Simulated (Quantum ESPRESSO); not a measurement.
# Easy axis of MnCl2 (Scacchite) with Quantum ESPRESSO

Wanted: the anisotropy energy of MnCl2 (Scacchite) and its cost.

Calculated with Quantum ESPRESSO 7.5; PBE; plane waves with PseudoDojo 0.4.1 SR PBE standard potentials, then spin–orbit coupling on the fully relativistic files of the same set.

The database entry behind the starting cell has ideal inner coordinates that were not refined, so it need not match the best structure at ambient conditions.

**1. The structure**

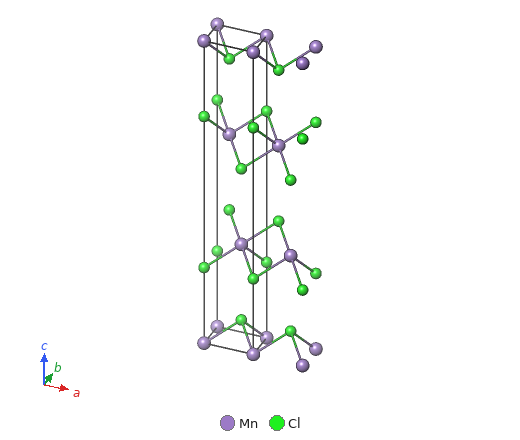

The starting structure, seen slightly off an axis (manganese light purple, chlorine green). 2×1×1 cells are drawn. This picture shows the conventional cell, with its axes. Bonds to atoms that aren't drawn are left out. Some periodic images of atoms are drawn too.

The cell comes from the Crystallography Open Database.

**2. Collinear run on scalar-relativistic files**

The input, pw.in:

```
&CONTROL
  calculation = 'scf'
  prefix = 'pwscf'
  outdir = './tmp'
  pseudo_dir = './pseudo'
  disk_io = 'low'
/
&SYSTEM
  ibrav = 0
  celldm(1) = 8
  nat = 3
  ntyp = 2
  ecutwfc = 72
  nbnd = 24
  occupations = 'smearing'
  smearing = 'fd'
  degauss = 0.00367493
  nspin = 2
  starting_magnetization(1) = 0.3
  starting_magnetization(2) = 0
/
&ELECTRONS
  conv_thr = 6d-11
  electron_maxstep = 150
  mixing_beta = 0.3
/
ATOMIC_SPECIES
Mn     54.9380 Mn.upf
Cl     35.4500 Cl.upf
CELL_PARAMETERS alat
   0.4353456559607    0.2513469316555    1.3755631415426
  -0.4353456559607    0.2513469316555    1.3755631415426
   0.0000000000000   -0.5026938633111    1.3755631415426
ATOMIC_POSITIONS crystal
Mn      0.0000000000    0.0000000000    0.0000000000
Cl      0.2500000000    0.2500000000    0.2500000000
Cl      0.7500000000    0.7500000000    0.7500000000
K_POINTS automatic
8 8 8 0 0 0
```

Run with:

```sh
$ OMP_NUM_THREADS=1 mpirun -n 4 pw.x -nk 4 -in pw.in > pw.out
```

The log of the run:

```text
Program PWSCF v.7.5 starts

     Message from routine setup:
     using ibrav=0 with symmetry is DISCOURAGED, use correct ibrav instead

     K-points division:     npool     =       4
     Subspace diagonalization in iterative solution of the eigenvalue problem:

     G-vector sticks info
     --------------------
     sticks:   dense  smooth     PW     G-vecs:    dense   smooth      PW
     Sum        1787    1787    547                38147    38147    6519

     Using Slab Decomposition

     bravais-lattice index     =            0
     lattice parameter (alat)  =       8.0000  a.u.
     unit-cell volume          =     462.3912 (a.u.)^3
     number of atoms/cell      =            3
     number of atomic types    =            2
     number of electrons       =        29.00
     number of Kohn-Sham states=           24
     kinetic-energy cutoff     =      72.0000  Ry
     charge density cutoff     =     288.0000  Ry
     scf convergence threshold =      6.0E-11
     mixing beta               =       0.3000
     number of iterations used =            8  plain     mixing
     Exchange-correlation= PBE
                           (   1   4   3   4   0   0   0)

     celldm(1)=   8.000000  celldm(2)=   0.000000  celldm(3)=   0.000000
     celldm(4)=   0.000000  celldm(5)=   0.000000  celldm(6)=   0.000000

     crystal axes: (cart. coord. in units of alat)
               a(1) = (   0.435346   0.251347   1.375563 )
               a(2) = (  -0.435346   0.251347   1.375563 )
               a(3) = (   0.000000  -0.502694   1.375563 )

     reciprocal axes: (cart. coord. in units 2 pi/alat)
               b(1) = (  1.148513  0.663094  0.242325 )
               b(2) = ( -1.148513  0.663094  0.242325 )
               b(3) = (  0.000000 -1.326188  0.242325 )

     PseudoPot. # 1 for Mn read from file:
     Mn.upf
     Pseudo is Norm-conserving + core correction, Zval = 15.0
     Generated using ONCVPSP code by D. R. Hamann
     Using radial grid of 1464 points,  6 beta functions with:
                l(1) =   0
                l(2) =   0
                l(3) =   1
                l(4) =   1
                l(5) =   2
                l(6) =   2

     PseudoPot. # 2 for Cl read from file:
     Cl.upf
     Pseudo is Norm-conserving + core correction, Zval =  7.0
     Generated using ONCVPSP code by D. R. Hamann
     Using radial grid of 1028 points,  6 beta functions with:
                l(1) =   0
                l(2) =   0
                l(3) =   1
                l(4) =   1
                l(5) =   2
                l(6) =   2

     atomic species   valence    mass     pseudopotential
     Mn               15.00    54.93800     Mn( 1.00)
     Cl                7.00    35.45000     Cl( 1.00)

     Starting magnetic structure
     atomic species   magnetization
     Mn              0.300
     Cl              0.000

     12 Sym. Ops., with inversion, found

   Cartesian axes

     site n.     atom                  positions (alat units)
         1        Mn     tau(   1) = (   0.0000000   0.0000000   0.0000000  )
         2        Cl     tau(   2) = (   0.0000000  -0.0000000   1.0316724  )
         3        Cl     tau(   3) = (   0.0000000  -0.0000000   3.0950171  )

     number of k points=    65  Fermi-Dirac smearing, width (Ry)=  0.0037
                       cart. coord. in units 2pi/alat
        k(    1) = (   0.0000000   0.0000000   0.0000000), wk =   0.0019531
        k(    2) = (   0.0000000  -0.1657735   0.0302906), wk =   0.0117188
        k(    3) = (   0.0000000  -0.3315470   0.0605812), wk =   0.0117188
        k(    4) = (   0.0000000  -0.4973206   0.0908719), wk =   0.0117188
        k(    5) = (   0.0000000   0.6630941  -0.1211625), wk =   0.0058594
        [... 60 further k-points ...]

     Dense  grid:    38147 G-vectors     FFT dimensions: (  64,  64,  64)

     Generating pointlists ...
     new r_m :   0.2512 (alat units)  2.0099 (a.u.) for type    1
     new r_m :   0.2512 (alat units)  2.0099 (a.u.) for type    2

     Initial potential from superposition of free atoms

     starting charge      28.9995, renormalised to      29.0000
     Starting wfcs are   18 randomized atomic wfcs +    6 random wfcs

     Self-consistent Calculation

     iteration #  1     ecut=    72.00 Ry     beta= 0.30
     Davidson diagonalization with overlap
     ethr =  1.00E-02,  avg # of iterations =  7.0

     Threshold (ethr) on eigenvalues was too large:
     Diagonalizing with lowered threshold

     Davidson diagonalization with overlap
     ethr =  2.91E-04,  avg # of iterations =  4.3

     total energy              =    -283.64208538 Ry
     estimated scf accuracy    <       0.08345532 Ry

     total magnetization       =     5.00 Bohr mag/cell
     absolute magnetization    =     5.00 Bohr mag/cell

     iteration #  2     ecut=    72.00 Ry     beta= 0.30
     Davidson diagonalization with overlap
     ethr =  2.88E-04,  avg # of iterations =  1.0

     total energy              =    -283.65481319 Ry
     estimated scf accuracy    <       0.03087447 Ry

     total magnetization       =     5.00 Bohr mag/cell
     absolute magnetization    =     5.00 Bohr mag/cell

     iteration #  3     ecut=    72.00 Ry     beta= 0.30
     Davidson diagonalization with overlap
     ethr =  1.06E-04,  avg # of iterations =  2.4

     total energy              =    -283.65999050 Ry
     estimated scf accuracy    <       0.00394662 Ry

     total magnetization       =     5.00 Bohr mag/cell
     absolute magnetization    =     5.00 Bohr mag/cell

     [... further iterations left out ...]

     iteration #  9     ecut=    72.00 Ry     beta= 0.30
     Davidson diagonalization with overlap
     ethr =  2.07E-10,  avg # of iterations =  2.7

     total energy              =    -283.66051428 Ry
     estimated scf accuracy    <          9.8E-09 Ry

     total magnetization       =     5.00 Bohr mag/cell
     absolute magnetization    =     5.00 Bohr mag/cell

     iteration # 10     ecut=    72.00 Ry     beta= 0.30
     Davidson diagonalization with overlap
     ethr =  3.39E-11,  avg # of iterations =  3.1

     total energy              =    -283.66051429 Ry
     estimated scf accuracy    <          1.5E-09 Ry

     total magnetization       =     5.00 Bohr mag/cell
     absolute magnetization    =     5.00 Bohr mag/cell

     iteration # 11     ecut=    72.00 Ry     beta= 0.30
     Davidson diagonalization with overlap
     ethr =  5.21E-12,  avg # of iterations =  3.1

     total energy              =    -283.66051429 Ry
     estimated scf accuracy    <          1.6E-09 Ry

     total magnetization       =     5.00 Bohr mag/cell
     absolute magnetization    =     5.00 Bohr mag/cell

     iteration # 12     ecut=    72.00 Ry     beta= 0.30
     Davidson diagonalization with overlap
     ethr =  5.21E-12,  avg # of iterations =  2.0

     Magnetic moment per site  (integrated on atomic sphere of radius R)
     atom   1 (R=0.251)  charge= 13.0962  magn=  4.4223
     atom   2 (R=0.251)  charge=  5.6861  magn=  0.1121
     atom   3 (R=0.251)  charge=  5.6861  magn=  0.1121

     End of self-consistent calculation

     Number of k-points >= 100: set verbosity='high' to print the bands.

     the Fermi energy is     5.6810 ev

!    total energy              =    -283.66051429 Ry
     estimated scf accuracy    <          1.1E-11 Ry
     smearing contrib. (-TS)   =      -0.00000000 Ry
     internal energy E=F+TS    =    -283.66051429 Ry

     The total energy is F=E-TS. E is the sum of the following terms:
     one-electron contribution =    -188.25920832 Ry
     hartree contribution      =     103.32556301 Ry
     xc contribution           =     -54.70642863 Ry
     ewald contribution        =    -144.02044035 Ry

     total magnetization       =     5.00 Bohr mag/cell
     absolute magnetization    =     5.00 Bohr mag/cell

     convergence has been achieved in  12 iterations

=------------------------------------------------------------------------------=
   JOB DONE.
=------------------------------------------------------------------------------=
```

Run time: 2.3 min. Hardware: 4 MPI ranks of Arm Neoverse V1, shared host; peak memory 0.78 GiB; 9.2 min of CPU time.

Spin moment in the atom's sphere by atom:

```csv
atom,spin moment in the atom's sphere (μB)
Mn1,4.42
Cl2,0.11
Cl3,0.11
```

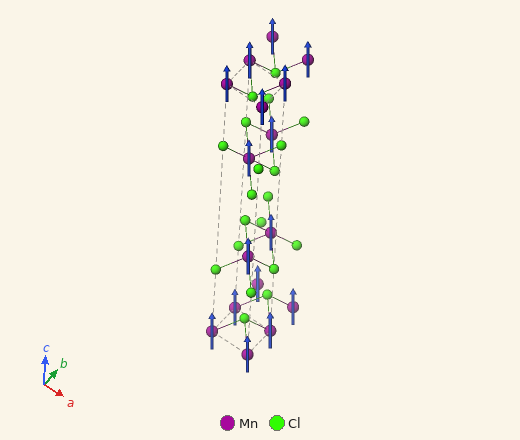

Spin moment in the atom's sphere as arrows, the longest 4.42 μB. Up and down stand for the sign. Arrows give size and sign along the axis of quantisation, drawn up and down the page. Bonds to atoms that aren't drawn are left out. 1×2×1 conventional cells are drawn. Some periodic images of atoms are drawn too.

This step gave:

- smearing term TS: 8.13e-10 eV
- magnetization: 5 μB
- absolute magnetization: 5 μB
- final state: ferromagnetic

**3. One pass along [001] on 10×10×10**

Each pass runs in a folder of its own that holds a copy of a collinear save from that input. The collinear spin density is turned to the axis, and its potential is diagonalised once with spin–orbit coupling on fully relativistic PseudoDojo files; the sums over occupied states, with the smearing term, are then compared.

The input, pass.in:

```
&CONTROL
  calculation = 'nscf'
  prefix = 'pwscf'
  outdir = './tmp'
  pseudo_dir = './pseudo_fr'
  disk_io = 'nowf'
/
&SYSTEM
  ibrav = 0
  celldm(1) = 8
  nat = 3
  ntyp = 2
  ecutwfc = 72
  nbnd = 44
  occupations = 'smearing'
  smearing = 'fd'
  degauss = 0.00367493
  noncolin = .true.
  lspinorb = .true.
  lforcet = .true.
  starting_magnetization(1) = 0.3
  angle1(1) = 0
  angle2(1) = 180
  starting_magnetization(2) = 0
  angle1(2) = 0
  angle2(2) = 180
/
&ELECTRONS
  conv_thr = 6d-11
  electron_maxstep = 150
  mixing_beta = 0.3
  startingpot = 'file'
  startingwfc = 'random'
  diago_thr_init = 1d-09
  diago_full_acc = .true.
/
ATOMIC_SPECIES
Mn     54.9380 Mn.upf
Cl     35.4500 Cl.upf
CELL_PARAMETERS alat
   0.4353456559607    0.2513469316555    1.3755631415426
  -0.4353456559607    0.2513469316555    1.3755631415426
   0.0000000000000   -0.5026938633111    1.3755631415426
ATOMIC_POSITIONS crystal
Mn      0.0000000000    0.0000000000    0.0000000000
Cl      0.2500000000    0.2500000000    0.2500000000
Cl      0.7500000000    0.7500000000    0.7500000000
K_POINTS automatic
10 10 10 0 0 0
```

Run with:

```sh
$ OMP_NUM_THREADS=1 mpirun -n 4 pw.x -nk 4 -in pass.in > pass.out
```

The log of the run:

```text
[banner, memory and clock lines left out]
Program PWSCF v.7.5 starts

     Fixed quantization axis for GGA:    -0.000000    0.000000    1.000000
     Message from routine setup:
     using ibrav=0 with symmetry is DISCOURAGED, use correct ibrav instead

     bravais-lattice index     =            0
     lattice parameter (alat)  =       8.0000  a.u.
     unit-cell volume          =     462.3912 (a.u.)^3
     number of atoms/cell      =            3
     number of atomic types    =            2
     number of electrons       =        29.00
     number of Kohn-Sham states=           44
     kinetic-energy cutoff     =      72.0000  Ry
     charge density cutoff     =     288.0000  Ry
     Exchange-correlation= PBE
                           (   1   4   3   4   0   0   0)
     Noncollinear calculation with spin-orbit

     [... lines left out ...]
     PseudoPot. # 1 for Mn read from file:
     Mn.upf
     Pseudo is Norm-conserving + core correction, Zval = 15.0

     PseudoPot. # 2 for Cl read from file:
     Cl.upf
     Pseudo is Norm-conserving + core correction, Zval =  7.0

     atomic species   valence    mass     pseudopotential
     Mn               15.00    54.93800     Mn( 1.00)
     Cl                7.00    35.45000     Cl( 1.00)

     12 Sym. Ops., with inversion, found

   Cartesian axes

     site n.     atom                  positions (alat units)
         1        Mn     tau(   1) = (   0.0000000   0.0000000   0.0000000  )
         2        Cl     tau(   2) = (   0.0000000  -0.0000000   1.0316724  )
         3        Cl     tau(   3) = (   0.0000000  -0.0000000   3.0950171  )

     number of k points=   116  Fermi-Dirac smearing, width (Ry)=  0.0037

     Number of k-points >= 100: set verbosity='high' to print them.

     Dense  grid:    38147 G-vectors     FFT dimensions: (  64,  64,  64)

     Generating pointlists ...
     new r_m :   0.2512 (alat units)  2.0099 (a.u.) for type    1
     new r_m :   0.2512 (alat units)  2.0099 (a.u.) for type    2
     Message from routine read_rhog:
     some spin components not found

 -----------
Spin angles Theta, Phi (degree) =   0.0000180.0000
 -----------

     The potential is recalculated from file :
     [... lines left out ...]
     Starting wfcs are random

     Band Structure Calculation
     Davidson diagonalization with overlap
     c_bands:  1 eigenvalues not converged

     ethr =  1.00E-09,  avg # of iterations = 62.6

     End of band structure calculation

     Number of k-points >= 100: set verbosity='high' to print the bands.

     the Fermi energy is     5.6924 ev
     (compare with:     5.6810 eV, computed in scf)
```

Run time: 8.3 min. Hardware: 4 MPI ranks; peak memory 0.51 GiB.

**4. One pass along [100] on 10×10×10**

pass.in, as its differences from that of step 3:

```diff
@@ -21,7 +21,7 @@
   starting_magnetization(1) = 0.3
-  angle1(1) = 0
-  angle2(1) = 180
+  angle1(1) = 90
+  angle2(1) = 0
   starting_magnetization(2) = 0
-  angle1(2) = 0
-  angle2(2) = 180
+  angle1(2) = 90
+  angle2(2) = 0
 /
```

The log of the run:

```text
     [... lines left out ...]
Program PWSCF v.7.5 starts
     [... lines left out ...]
     number of atoms/cell      =            3
     [... lines left out ...]
     number of electrons       =        29.00
     number of Kohn-Sham states=           44
     kinetic-energy cutoff     =      72.0000  Ry
     charge density cutoff     =     288.0000  Ry
     [... lines left out ...]
     Noncollinear calculation with spin-orbit
     [... lines left out ...]
      4 Sym. Ops., with inversion, found
     [... lines left out ...]
     number of k points=   282  Fermi-Dirac smearing, width (Ry)=  0.0037
     [... lines left out ...]
Spin angles Theta, Phi (degree) =  90.0000  0.0000
     [... lines left out ...]
     the Fermi energy is     5.6953 ev
     (compare with:     5.6810 eV, computed in scf)
```

Wall time 20 min (4 MPI ranks); peak memory 0.51 GiB.

**5. The smearing term**

The sum of energies times occupations is what pw.x prints as eband (for fewer than 100 k points). With Fermi–Dirac smearing the quantity to compare holds −TS as well, computed here from the energies and weights in the run's XML file (meV a cell, from the first axis, mesh 10×10×10):

```csv
axis,plain sum,−TS,free energy
[001],0.0000,0.0000,0.0000
[100],0.0168,0.0000,0.0168
```

(Part 1 of 2 ends here.)

[Logs and program files are shortened in this print: banners, set-up blocks, solver, clock and traceback lines can be left out without a mark of their own.]

[Logs are printed without paths, hosts, clocks, repeated set-up lines and the standing remarks that a program may print on its own settings, such as how far it seeks lower states.]

[Hosts, paths, dates, database ids (printed as entryN), source tags and the programs' standing remarks are cut or masked in the printed files.]

[Where a cell is said to come from a database of computed structures, the database is the Materials Project.]
